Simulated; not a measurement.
# V_Cl (site 2) (+1) in a 54-atom cell of K2SnCl6 (P2_1/c), part 2 of 2

Wanted: the geometry of V_Cl (site 2) at charge +1 in K2SnCl6 (P2_1/c), and the states that it brings. We take a cell of 54 host atoms with 1 Cl taken out.

Plane-wave PAW DFT, PBEsol; relaxation and single points of a defect supercell at fixed charge in a uniform background.

So far: The structure; Geometry, PBEsol.

**2. Geometry, PBEsol (continued)**

Level of this step: plane-wave PAW DFT, PBEsol; relaxation of all atoms of a defect supercell at fixed charge in a uniform background.

Step by step:

| step | energy less that of the first step (eV) | largest force component (eV/Å) |
| --- | --- | --- |
| 1 | 0.0000 | 1.7024 |
| 2 | -0.8517 | 0.4631 |
| 3 | -1.1502 | 0.1614 |
| 4 | -1.2040 | 0.0543 |
| 5 | -1.2280 | 0.1232 |
| 6 | -1.2488 | 0.0726 |
| 7 | -1.2571 | 0.0623 |
| 8 | -1.2626 | 0.1336 |
| 9 | -1.2664 | 0.1805 |
| 10 | -1.2755 | 0.0142 |
| 11 | -1.2755 | 0.0142 |
| 12 | -1.2765 | 0.0334 |
| 13 | -1.2773 | 0.0765 |
| 14 | -1.2782 | 0.0521 |
| 15 | -1.2801 | 0.0115 |
| 16 | -1.2801 | 0.0114 |
| 17 | -1.2809 | 0.0242 |
| 18 | -1.2811 | 0.0204 |
| 19 | -1.2812 | 0.0127 |

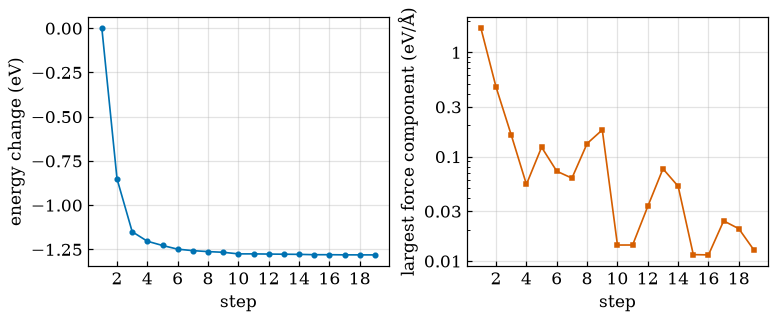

Energy and largest force along the relaxation.

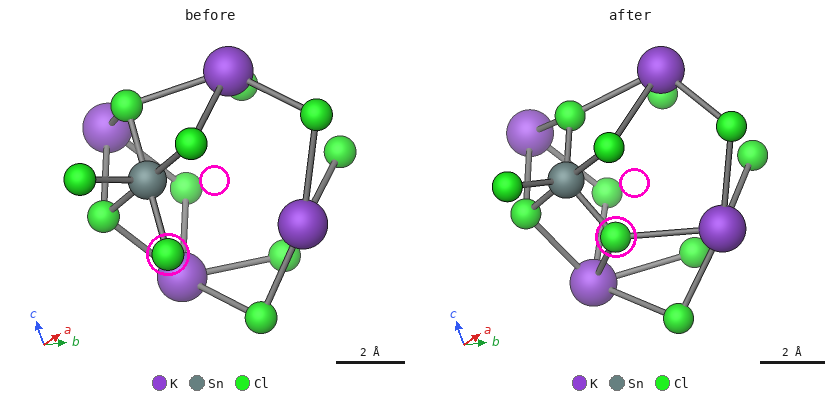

Before and after: the atoms that start within 5 Å of the centre. Cl52, which moves most, is ringed if it is among them. A ring with no atom in it marks the empty centre.

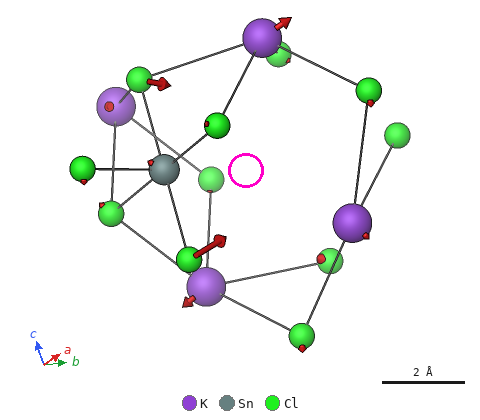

Displacements in the relaxation from the typed sites near the centre, scaled, the mean shift taken out; the longest in the cell stands for 1.35 Å. A ring marks the centre wherever it is empty.

The atoms that moved most (Å, from the sites as typed, ahead of the random displacement, the mean shift of all atoms taken out):

| atom | dx | dy | dz | length |
| --- | --- | --- | --- | --- |
| Cl52 | -0.849 | 0.963 | 0.414 | 1.349 |
| Cl49 | -0.391 | 0.568 | -0.203 | 0.719 |
| K7 | 0.146 | -0.624 | -0.072 | 0.645 |
| K12 | 0.039 | 0.490 | 0.173 | 0.522 |
| K4 | -0.159 | -0.368 | -0.153 | 0.429 |
| Cl24 | 0.206 | 0.200 | 0.217 | 0.360 |
| K3 | 0.233 | 0.225 | 0.142 | 0.353 |
| Cl45 | 0.265 | -0.189 | 0.072 | 0.333 |

The largest force component ends at 0.0127 eV/Å, within the tolerance of 0.02 eV/Å. The energy fell by 1.28 eV, counted from the randomly displaced start.

The atoms nearest to the centre after the run:

| atom | distance (Å) |
| --- | --- |
| Cl52 | 2.231 |
| Sn14 | 2.564 |
| Cl49 | 2.913 |
| K8 | 3.434 |
| Cl35 | 3.441 |
| Cl30 | 3.549 |
| Cl43 | 3.557 |
| Cl37 | 3.699 |
| K12 | 3.738 |
| K4 | 3.752 |

**3. Single point on the relaxed structure**

Defect states can disperse in a cell of this size, so the energy is taken again at a 2×2×2 shifted mesh, on the relaxed structure. This run also reports how far each state near the gap is spread.

The sampling is now a 2×2×2 shifted mesh.

File qp1.point/input.yaml:

```yaml
crystal:
  checkpoint: "../qp1.relax.run"
  host: checkpoint
total_charge: 1
basis:
  ecutwfc: 420
  xc_grid: 2
hamiltonian:
  xc: pbesol
kpoints:
  mp_grid: { grid: [2, 2, 2], shift: [0.5, 0.5, 0.5] }
scf:
  occupations: { method: fermi_dirac, width: 0.01 }
  max_iter: 100
output:
  forces: true
  eigenvalues: true
  charged_corrections:
    epsilon: 2.87
    static_epsilon: [[6.18, 0.0, -0.06], [0.0, 5.71, 0.0], [-0.06, 0.0, 6.23]]
    defect_position: [0.517569, 0.259547, 0.468699]
  eigenstates: { localisation: true }
  populations: true
  band_densities: [{ bands: [v1, v1] }, { bands: [c1, c1] }]
  write_density: true
  write_potential: true
  volumetric_format: npy
checkpoint:
  read: "../qp1.relax.run"
  write: "../qp1.point.run"
  compress: false
  write_wavefunctions: false
  write_every: 100000
```

Run with:

```console
> dft run input.yaml --threads 4 --pin off --max-ram 7536MiB --backend cpu --events-out ev --progress --plain --runs-dir out
```

Numbers of over 12 decimals in the logs are rounded to 6 here.

Output:

```text
[...]
crystal.checkpoint: the structure is that of <dir>, a `relax` run, at its step 19: its result, under pbesol at a charge of 1 e; 53 atoms read, 0 with a starting moment; crystal.structure_sha256 for this input is
[...]
Crystal: 53 atoms, lattice volume = 1525.918 Å³
Basis set: ecut = 420 eV, 29843 PW (Γ), exchange–correlation on 216×144×162 points (8 copies of the dense FFT grid, shifted against one another)
Bands: 271, of which v1, the nominal top of the filled ones, is band 218 counted from 1 (217 counted from 0)
Symmetry: 1 space group operations
[...]
k-points: 4 of 8 (time reversal used)
[...]
iter 1 solved again at ethr=1.08e-7 eV; its pass at ethr=3.10e-3 eV (dr2=4.72e-4 eV) is discarded
[...]
SCF iter   5: F=-91100.588761 eV  HF=-91100.588761 eV  |F-HF|=1.91e-9  |Δ(HF+E_count)|=   1.48e-7  Δρ=8.13e-7  dr2=1.65e-8  ethr=2.29e-11  ⟨swp⟩=16.2  Hψ=9150  notcnv=0
SCF 1 converged in 5 iterations: F = -91100.588761 eV  dr2 = 1.65e-8
[...]
SCF converged after 5 iterations
Free energy (F): -91100.588761 eV
[...]
Internal energy: -91100.588761 eV  (E = F + TS)
E sigma→0 (E₀):  -91100.588761 eV
Fermi energy:    2.976353 eV
[...]
--- Forces (eV/Å), atoms counted from 1 ---
  atom   1  K      0.00233007     0.00035641    -0.00010842
  atom   2  K      0.00314005     0.00269304    -0.00258510
  [... 1 atom left out ...]
  atom   4  K      0.00151660    -0.00024886     0.00078544
  [... 3 atoms left out ...]
  atom   8  K     -0.00059003    -0.00006111    -0.00008067
  [... 3 atoms left out ...]
  atom  12  K     -0.00148225     0.00060987    -0.00006994
  [... 1 atom left out ...]
  atom  14  Sn    -0.00975838     0.00304357     0.00337773
  [... 15 atoms left out ...]
  atom  30  Cl     0.00065816    -0.00269891     0.01394592
  [... 4 atoms left out ...]
  atom  35  Cl     0.00624909    -0.00185030    -0.00111301
  [... 1 atom left out ...]
  atom  37  Cl     0.00609824     0.00343202    -0.00201405
  [... 5 atoms left out ...]
  atom  43  Cl    -0.00304535    -0.00438834     0.00327299
  [... 5 atoms left out ...]
  atom  49  Cl    -0.00766943    -0.00034104    -0.00059797
  [... 2 atoms left out ...]
  atom  52  Cl    -0.00761815     0.00890120    -0.01893243
  [... 1 atom left out ...]
  max |Σ_I F_I| component: 2.17e-5 eV/Å
--- Charged-cell corrections in eV (Makov–Payne, q = +1.000 e, ε = 2.870 of the electrons, [[6.180, 0.000, -0.060], [0.000, 5.710, 0.000], [-0.060, 0.000, 6.230]] with the ions) ---
[...]
E_corr1          = +0.606632  (monopole, q²α_M/2εL)
  F Makov-Payne    = n/a  (the rows are of the electrons' constant alone; dft place-levels tells what screens the charge)
[...]
--- Band table (eV) ---
[...]
[... further k-points left out ...]
--- Löwdin populations: 53 sites ---
  site symbol       q [e]
     0      K      8.2372
     1      K      8.2412
  [... 1 atom left out ...]
     3      K      8.2372
  [... 3 atoms left out ...]
     7      K      8.2351
  [... 3 atoms left out ...]
    11      K      8.2334
  [... 1 atom left out ...]
    13     Sn     12.8226
  [... 15 atoms left out ...]
    29     Cl      7.3496
  [... 4 atoms left out ...]
    34     Cl      7.3581
  [... 1 atom left out ...]
    36     Cl      7.3785
  [... 5 atoms left out ...]
    42     Cl      7.3833
  [... 5 atoms left out ...]
    48     Cl      7.2994
  [... 2 atoms left out ...]
    51     Cl      7.3048
  [... 1 atom left out ...]
  spilling = 0.004199 (of n_electrons = 436.000000)
--- Band densities, each state counted as filled ---
  window                                       electrons  max residual (eV)  cut levels
  bands: [v1, v1]                               2.000000             3.5e-9           0
  bands: [c1, c1]                               2.000000             2.2e-4           0
```

The job ended after 50 s (4 threads of Intel Xeon 6975P-C (Granite Rapids), shared host; peak memory 5.5 GiB).

The column dr2 measures how far the density is from self-consistency, as an energy; F and HF (Harris–Foulkes) agree once it is small.

Under PBEsol at a 2×2×2 shifted mesh the largest force component on this structure is 0.02 eV/Å.

From eigenstates.tsv, first k-point; energies on the run's zero. The participation number counts the atoms that a state is spread over, of 53; bands count from 0.

| spin | band | energy (eV) | occupation | participation | largest share on | share |
| --- | --- | --- | --- | --- | --- | --- |
| both | 212 | 1.412 | 2.00 | 14.6 | Cl29 | 0.13 |
| both | 213 | 1.433 | 2.00 | 28.4 | Cl40 | 0.07 |
| both | 214 | 1.451 | 2.00 | 21.8 | Cl19 | 0.09 |
| both | 215 | 1.468 | 2.00 | 25.9 | Cl45 | 0.07 |
| both | 216 | 1.505 | 2.00 | 22.5 | Cl42 | 0.08 |
| both | 217 | 1.523 | 2.00 | 16.8 | Cl42 | 0.12 |
| both | 218 | 4.482 | 0.00 | 8.1 | Sn14 | 0.26 |
| both | 219 | 4.670 | 0.00 | 26.4 | Sn16 | 0.09 |
| both | 220 | 4.843 | 0.00 | 23.4 | Sn18 | 0.12 |
| both | 221 | 5.047 | 0.00 | 19.1 | Sn15 | 0.13 |
| both | 222 | 5.074 | 0.00 | 19.2 | Sn17 | 0.14 |

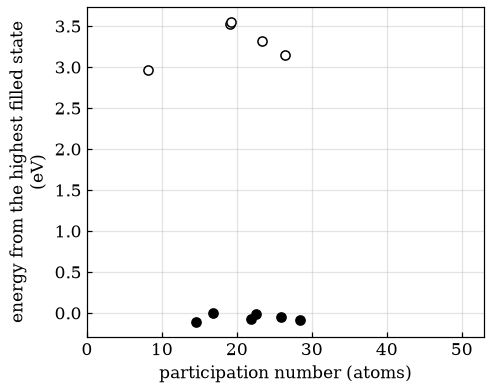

States next to the filling edge at the first k-point: energy against spread. Filled marks are occupied, open marks empty.

Under PBEsol at the first k-point of a 2×2×2 shifted mesh, the highest filled state is spread over 17 of 53 atoms, and the lowest empty one, 2.96 eV above it, is spread over 8 of 53 atoms.

Löwdin populations of the atoms near the centre, and their excess over far atoms of the same element, which can also hold differences between inequivalent host sites (the log counts sites from 0):

| atom | distance from the centre (Å) | electrons | excess |
| --- | --- | --- | --- |
| Cl52 | 2.23 | 7.305 | -0.079 |
| Sn14 | 2.56 | 12.823 | -0.054 |
| Cl49 | 2.91 | 7.299 | -0.085 |
| K8 | 3.43 | 8.235 | -0.001 |
| Cl35 | 3.44 | 7.358 | -0.026 |
| Cl30 | 3.55 | 7.350 | -0.034 |
| Cl43 | 3.56 | 7.383 | -0.001 |
| Cl37 | 3.70 | 7.378 | -0.006 |

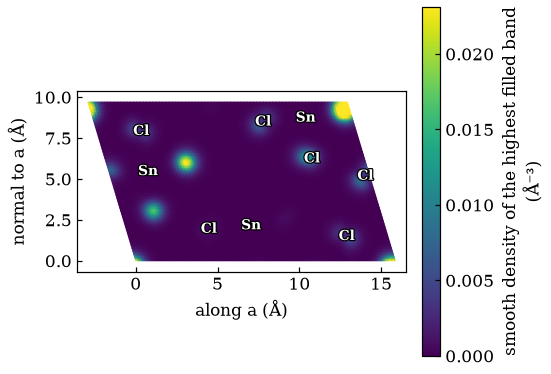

Smooth density of the highest filled band in the ab plane at fractional z = 0.469, through the centre, with atoms of Sn and Cl within 0.45 Å of it.

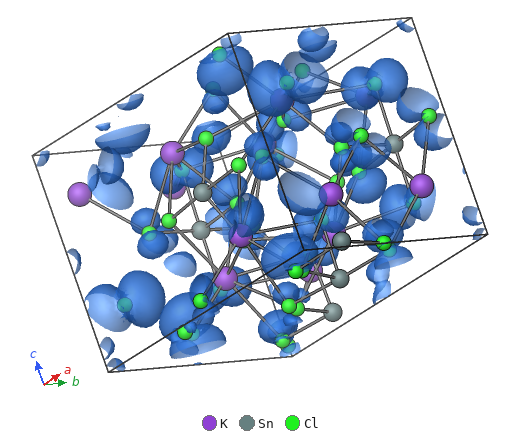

Surface of smooth density of the highest filled band = 0.0051 Å⁻³, which holds about 70 % of the integral of its size. Bonds to atoms that aren't drawn are left out.

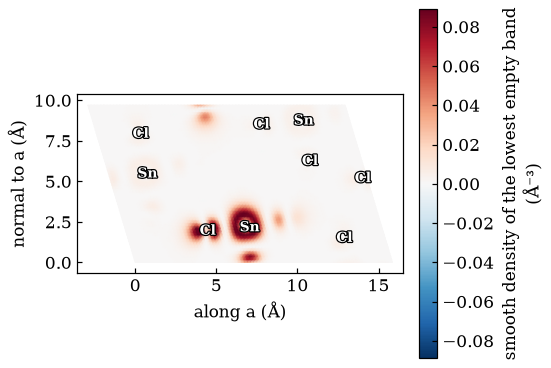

Smooth density of the lowest empty band in the ab plane at fractional z = 0.469, through the centre, with atoms of Sn and Cl within 0.45 Å of it.

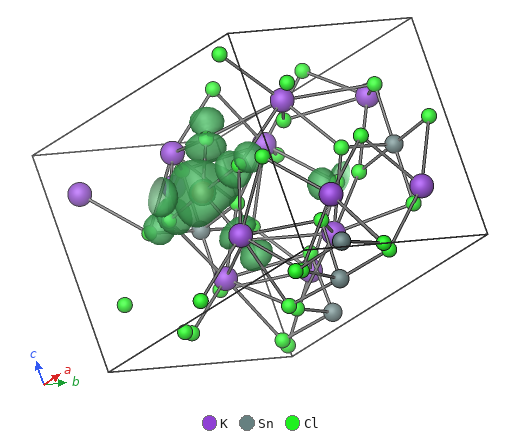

Surfaces of smooth density of the lowest empty band = ±0.027 Å⁻³, which hold about 50 % of the integral of its size. The two colours are the two signs. Bonds to atoms that aren't drawn are left out.

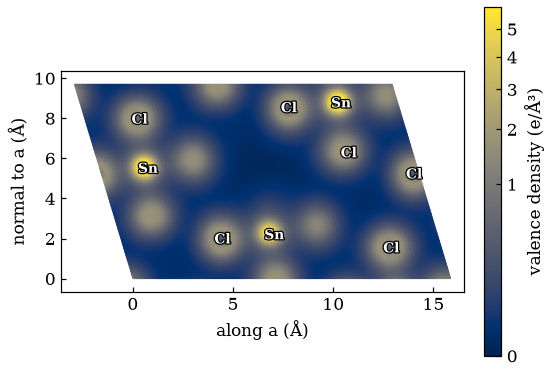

Valence density in the ab plane at fractional z = 0.469, through the centre, with atoms of Sn and Cl within 0.45 Å of it. It is the smooth field of the valence electrons, not physical close to the nuclei. The colour scale is stretched toward low values.

**4. Outcome**

| Property | Result |
| --- | --- |
| charge | +1 |
| total moment | none, the run has no spin polarisation |
| energy gained in the first finished relaxation of this state as set up | 1.28 eV, from the randomly displaced start |
| largest displacement from the ideal sites | 1.35 Å |
| atoms nearest to the centre | Cl 2.23, Sn 2.56, Cl 2.91, K 3.43, Cl 3.44, Cl 3.55, Cl 3.56 Å |
| highest filled state at the first k-point | spread over 17 of 53 atoms |
| lowest empty state at the first k-point | 2.96 eV above it, spread over 8 of 53 atoms |

What this shows: At charge +1 the cell relaxes by 1.28 eV from its start (a figure that depends in part on that start) in its first finished relaxation; after the last one (PBEsol) atoms stand up to 1.35 Å from the ideal sites; at the first k-point the highest filled state is spread over 17 of 53 atoms and the lowest empty one lies 2.96 eV above it. The energy fell by 1.281 eV from the randomly displaced start; against the sites as typed, Cl52 ends farthest off, by 1.35 Å, once the mean shift is taken out. Atoms in the farther half of the cell moved by 0.11 Å (median): the host may distort by itself, the coarse k-points may move its atoms, or the cell is too small for the defect's strain, so these moves and energies may not be those of an isolated defect. Limits: PBEsol makes the gap too small and tends to spread out bound carriers; spin–orbit coupling, which can matter with heavy atoms, is left out.

[Logs are printed without paths, hosts, clocks, repeated set-up lines and the standing remarks that a program may print on its own settings, such as how far it seeks lower states.]

[Hosts, paths, dates, database ids (printed as entryN), source tags and the programs' standing remarks are cut or masked in the printed files.]

[A defect's name tells the site on which it was built; relaxed atoms can leave that site.]

[For some hosts the program warned that the k-mesh of the response run may be too coarse for force constants and the static dielectric constant; such warnings are not shown here.]
